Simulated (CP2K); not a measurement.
**O3 (ozone) at BLYP-D3(BJ)/DZVP-MOLOPT-SR-GTH (core potential)**

Aim: the vertical singlet–triplet gap of O3 (ozone) at BLYP-D3(BJ)/DZVP-MOLOPT-SR-GTH (core potential), from 2 runs. 

The calculation is run with CP2K 2026.2.

5 further runs of the same task are left out: 2 that didn't finish, 3 set aside as unsound or not needed.

**Measured values to compare with.**

NIST CCCBDB quotes, for the gas: dipole moment 0.53 D.

The results are compared with them further down.

### 1 The system as given

O3 has 3 atoms, charge 0, and is taken as a singlet. As SMILES, `O=[O+][O-]`. Geometry: relaxed at PBE0-D4/def2-TZVP.

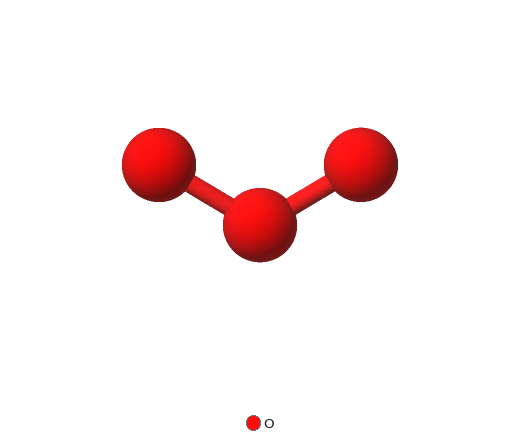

Viewed from a chosen angle; oxygen red.

### 2 A single-point energy at BLYP-D3(BJ)/DZVP-MOLOPT-SR-GTH (core potential)

Contents of molecule.inp:

```
&global
  project molecule
  run_type ENERGY
  print_level MEDIUM
&end
&force_eval
  method QUICKSTEP
  &dft
    basis_set_file_name BASIS_MOLOPT
    potential_file_name GTH_POTENTIALS
    &qs
      method GPW
      eps_default 1.0E-10
    &end
    &mgrid
      cutoff 400
      rel_cutoff 50
      ngrids 4
    &end
    &poisson
      periodic NONE
      poisson_solver MULTIPOLE
    &end
    &scf
      scf_guess ATOMIC
      eps_scf 1.0E-06
      max_scf 100
      added_mos 5
      &diagonalization
        algorithm STANDARD
      &end
      &mixing
        method DIRECT_P_MIXING
        alpha 0.4
      &end
    &end
    ! functional
    &xc
      &xc_functional BLYP
      &end
      &vdw_potential
        potential_type PAIR_POTENTIAL
        &pair_potential
          type DFTD3(BJ)
          parameter_file_name dftd3.dat
          reference_functional BLYP
          r_cutoff 15
        &end
      &end
    &end
    &print
      &moments
        periodic F
        reference COM
        max_moment 1
      &end
      &mo ON
        energies T
        occupation_numbers T
        ndigits 6
        &each
          qs_scf 0
        &end
        add_last NUMERIC
      &end
      &hirshfeld OFF
      &end
    &end
  &end
  ! structure
  &subsys
    &cell
      abc 8.5 8.4 7.7
      periodic NONE
    &end
    &coord
      O      0.848700    -0.535900     0.409500
      O     -0.228900    -0.317600    -0.159400
      O     -0.619800     0.853500    -0.250100
    &end
    &topology
      &center_coordinates
      &end
    &end
    &kind O
      basis_set DZVP-MOLOPT-SR-GTH-q6
      potential GTH-BLYP-q6
    &end
  &end
&end
```

Run with:

```
$ OMP_NUM_THREADS=1 cp2k.psmp -i molecule.inp -o molecule.out
```

Log, shortened:

```text
CP2K| version string:                                       CP2K version 2026.2
[...]
 GLOBAL| Method name                                                        CP2K
[...]
 GLOBAL| Run type                                                         ENERGY
[...]
 DFT| Spin restricted Kohn-Sham (RKS) calculation                            RKS
 DFT| Multiplicity                                                             1
[...]
 DFT| Charge                                                                   0
[...]
 FUNCTIONAL| BECKE88:
 FUNCTIONAL| LYP:
[...]
 QS| Method:                                                                 GPW
[...]
 QS| Density cutoff [a.u.]:                                                200.0
[...]
 QS| Relative density cutoff [a.u.]:                                        25.0
[...]
                             - Atoms:                                          3
[...]
                             - Spherical basis functions:                     39
[...]
 Number of electrons:                                                         18
[...]
     1 P_Mix/Diag. 0.40E+00    0.4     0.85885480       -48.0648197032 -4.81E+01
[...]
    15 DIIS/Diag.  0.59E-06    0.5     0.00000048       -47.8024240883 -4.25E-10
  *** SCF run converged in    15 steps ***
[...]
  Overlap energy of the core charge distribution:               0.00000000033192
  Self energy of the core charge distribution:               -125.15900488964577
  Core Hamiltonian energy:                                     35.28517598476424
  Hartree energy:                                              52.35030541236350
  Exchange-correlation energy:                                -10.27734498071935
  Dispersion energy:                                           -0.00155561541786
  Total energy:                                               -47.80242408832334
[...]
                     Mulliken Population Analysis
 #  Atom  Element  Kind  Atomic population                           Net charge
       1     O        1          6.119424                             -0.119424
       2     O        1          5.761675                              0.238325
       3     O        1          6.118900                             -0.118900
 # Total charge                             18.000000                  0.000000
[...]
  Dipole moment [Debye]
    X= -0.3177885E+00 Y= -0.4399067E+00 Z= -0.2216158E+00  Total=      0.5861920
 ENERGY| Total FORCE_EVAL ( QS ) energy [hartree]            -47.802424088323342
[...]
```

It took 7.8 s on 1 thread of Arm Neoverse V1, shared host; peak memory 0.54 GiB.

### 3 The triplet, same level

Contents of gas.inp:

```
&GLOBAL
   PROJECT_NAME gas
   RUN_TYPE ENERGY
   PRINT_LEVEL MEDIUM
&END GLOBAL
&FORCE_EVAL
   METHOD Quickstep
   &DFT
      BASIS_SET_FILE_NAME BASIS_MOLOPT
      POTENTIAL_FILE_NAME GTH_POTENTIALS
      CHARGE 0
      MULTIPLICITY 3
      LSD T
      &QS
         METHOD GPW
         EPS_DEFAULT 1.0E-10
      &END QS
      &MGRID
         CUTOFF 400
         REL_CUTOFF 50
         NGRIDS 4
      &END MGRID
      &POISSON
         PERIODIC NONE
         POISSON_SOLVER MULTIPOLE
      &END POISSON
      &SCF
         SCF_GUESS ATOMIC
         EPS_SCF 1.0E-06
         MAX_SCF 40
         &OT ON
            MINIMIZER DIIS
            PRECONDITIONER FULL_ALL
         &END OT
         &OUTER_SCF
            EPS_SCF 1.0E-06
            MAX_SCF 10
         &END OUTER_SCF
      &END SCF
      &XC
         &XC_FUNCTIONAL BLYP
         &END XC_FUNCTIONAL
         &VDW_POTENTIAL
            POTENTIAL_TYPE PAIR_POTENTIAL
            &PAIR_POTENTIAL
               TYPE DFTD3(BJ)
               PARAMETER_FILE_NAME dftd3.dat
               REFERENCE_FUNCTIONAL BLYP
               R_CUTOFF 15
            &END PAIR_POTENTIAL
         &END VDW_POTENTIAL
      &END XC
      &PRINT
         &MOMENTS
            PERIODIC F
            REFERENCE COM
            MAX_MOMENT 1
         &END MOMENTS
         &MO_CUBES
            NLUMO 3
            NHOMO -1
            WRITE_CUBE F
         &END MO_CUBES
         &HIRSHFELD OFF
         &END HIRSHFELD
      &END PRINT
   &END DFT
   &SUBSYS
      &CELL
         ABC [angstrom] 8.5 8.4 7.7
         PERIODIC NONE
      &END CELL
      &COORD
         O      4.984250     3.505300     4.179800
         O      3.906650     3.723600     3.610900
         O      3.515750     4.894700     3.520200
      &END COORD
      &KIND O
         BASIS_SET DZVP-MOLOPT-SR-GTH-q6
         POTENTIAL GTH-BLYP-q6
      &END KIND
   &END SUBSYS
&END FORCE_EVAL
```

Run with:

```
$ OMP_NUM_THREADS=1 cp2k.psmp gas.inp > gas.out
```

Log, shortened:

```text
CP2K| version string:                                       CP2K version 2026.2
[...]
 GLOBAL| Method name                                                        CP2K
[...]
 GLOBAL| Run type                                                         ENERGY
[...]
 DFT| Spin unrestricted (spin-polarized) Kohn-Sham calculation               UKS
 DFT| Multiplicity                                                             3
[...]
 DFT| Charge                                                                   0
[...]
 FUNCTIONAL| BECKE88:
 FUNCTIONAL| LYP:
[...]
 QS| Method:                                                                 GPW
[...]
 QS| Density cutoff [a.u.]:                                                200.0
[...]
 QS| Relative density cutoff [a.u.]:                                        25.0
[...]
                             - Atoms:                                          3
[...]
                             - Spherical basis functions:                     39
[...]
 Number of electrons:                                                         10
[...]
     1 OT DIIS     0.15E+00    0.9     0.16464689       -45.7999681604 -4.58E+01
[...]
    37 OT DIIS     0.15E+00    1.0     0.00000047       -47.7514838525 -4.25E-10
  *** SCF run converged in    37 steps ***
[...]
  Overlap energy of the core charge distribution:               0.00000000033192
  Self energy of the core charge distribution:               -125.15900488964577
  Core Hamiltonian energy:                                     35.57018682023990
  Hartree energy:                                              52.17043203000991
  Exchange-correlation energy:                                -10.33154219804305
  Dispersion energy:                                           -0.00155561541786
  Total energy:                                               -47.75148385252496
[...]
                     Mulliken Population Analysis
 #  Atom  Element  Kind  Atomic population (alpha,beta) Net charge  Spin moment
       1     O        1         3.430272     2.684804    -0.115076     0.745467
       2     O        1         3.139338     2.631821     0.228841     0.507517
       3     O        1         3.430390     2.683375    -0.113765     0.747016
 # Total charge and spin       10.000000     8.000000     0.000000     2.000000
[...]
 HOMO - LUMO gap [eV] :    0.676638
 ENERGY| Total FORCE_EVAL ( QS ) energy [hartree]            -47.751483852524963
[...]
```

Run time: 76 s. Hardware: 1 thread of Arm Neoverse V1, shared host; peak memory 0.67 GiB.

### 4 Outcome

At BLYP-D3(BJ)/DZVP-MOLOPT-SR-GTH (core potential):

| quantity | value |
| --- | --- |
| singlet: total energy | -47.80242 Eh |
| singlet: dipole moment | 0.59 D |
| singlet: HOMO energy | -7.57 eV |
| singlet: LUMO energy | -5.55 eV |
| singlet: HOMO–LUMO gap | 2.03 eV |
| singlet: dispersion energy | -4.08 kJ/mol |
| triplet: total energy | -47.75148 Eh |
| triplet: dipole moment | 0.42 D |
| triplet: HOMO energy (highest over α and β) | -6.02 eV |
| triplet: dispersion energy | -4.08 kJ/mol |
| triplet: ⟨S²⟩ | 2.007 |
| vertical energy of the triplet above the singlet | 1.386 eV |

What this shows: At this shape the triplet lies 1.39 eV (32 kcal/mol) above the singlet. At BLYP-D3(BJ)/DZVP-MOLOPT-SR-GTH: Experiment gives 0.53 D for the dipole moment (NIST CCCBDB), so the computed value is 0.06 D (11 %) too high.
